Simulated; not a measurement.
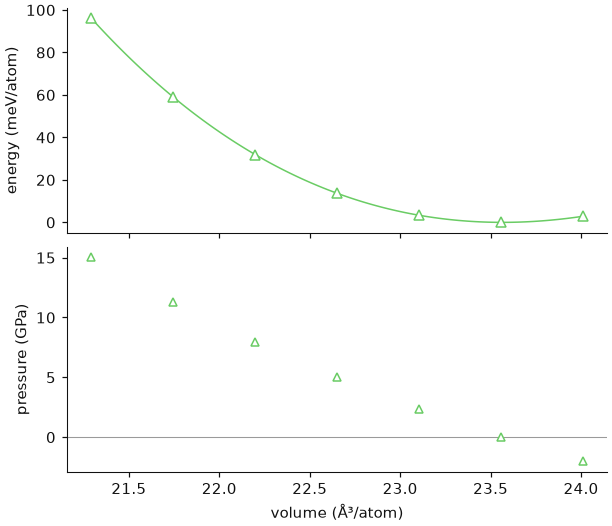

Plotted: energy and pressure against volume for TePt, space group R-3m (No. 166).

The given structure:
```cif
data_structure
_symmetry_space_group_name_H-M 'P 1'
_symmetry_Int_Tables_number 1
_cell_length_a 7.0431
_cell_length_b 7.0431
_cell_length_c 7.0431
_cell_angle_alpha 32.682
_cell_angle_beta 32.682
_cell_angle_gamma 32.682
_cell_volume 90.60
loop_
_atom_site_label
_atom_site_type_symbol
_atom_site_fract_x
_atom_site_fract_y
_atom_site_fract_z
_atom_site_occupancy
Pt1 Pt 0.12967 0.12967 0.12967 1
Pt2 Pt 0.87033 0.87033 0.87033 1
Te1 Te 0.40200 0.40200 0.40200 1
Te2 Te 0.59800 0.59800 0.59800 1
```

Calculation: all-electron LAPW DFT, no spin polarisation; energies at scaled volumes of the given cell, shape and fractions fixed, counted from the fit's minimum, third-order Birch-Murnaghan fit. Level: PBE.

k mesh 8×8×8; occupations Fermi–Dirac; smearing width 0.05 eV; potentials all electron LAPW, scalar relativistic; program settings basis error eV/atom 0.001.

**What equilibrium volume and bulk modulus follow from the curve?**

A third-order Birch–Murnaghan fit gives V0 = 23.57 Å³/atom, B0 = 114 GPa and B′ = 5.2.

**What does the pressure do across the range?**

It falls from 15.03 GPa at volume 21.29 Å³/atom to −2.03 GPa at 24.01 Å³/atom, and changes sign near 23.57 Å³/atom.

Caveats: spin-orbit coupling left out, heavy elements; shape and atomic fractions are frozen while scaling, which makes layered, chain and framework solids too stiff.

The computed values:

```json
{"volume (Å³/atom)": "21.29", "energy (meV/atom)": "96.13", "pressure (GPa)": "15.03"}
{"volume (Å³/atom)": "21.75", "energy (meV/atom)": "59.03", "pressure (GPa)": "11.29"}
{"volume (Å³/atom)": "22.20", "energy (meV/atom)": "31.93", "pressure (GPa)": "7.96"}
{"volume (Å³/atom)": "22.65", "energy (meV/atom)": "13.70", "pressure (GPa)": "5.00"}
{"volume (Å³/atom)": "23.10", "energy (meV/atom)": "3.35", "pressure (GPa)": "2.38"}
{"volume (Å³/atom)": "23.56", "energy (meV/atom)": "0.00", "pressure (GPa)": "0.04"}
{"volume (Å³/atom)": "24.01", "energy (meV/atom)": "2.87", "pressure (GPa)": "-2.03"}
```

The PBE equation of state behind this (4 atoms in its input) needed 7.5 min of wall time on 2 threads of AMD EPYC 7R43 (Zen 3). The host was shared with other jobs. The program was a development build.
